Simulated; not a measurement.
# BaOsO₃: zone-centre modes as displacements

BaOsO₃ (space group Pm3̄m, No. 221), a = 3.986 Å. The arrows show how the atoms move in one of the vibrations at the zone centre; half a period later all arrows turn round. Modes computed with PBEsol by linear response (a plane-wave cutoff of 420 eV and 12 × 12 × 12 k-points), at the computed lattice constants.

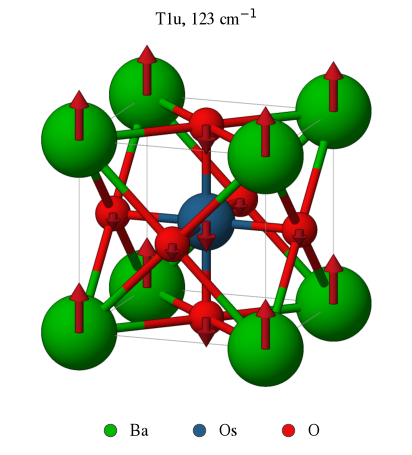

The T1u mode at 123 cm⁻¹ is threefold, so the motion can also point elsewhere; in it Ba has 63 % of the kinetic energy.

The structure is taken as given: this run doesn't tell whether it is the form that the compound takes at room conditions.

Run time: 1.8 min on 4 threads of Arm Neoverse V1, shared host (DFPT phonons, PBEsol, BaOsO3, 5 atoms, k-mesh 12×12×12, cutoff 420 eV).
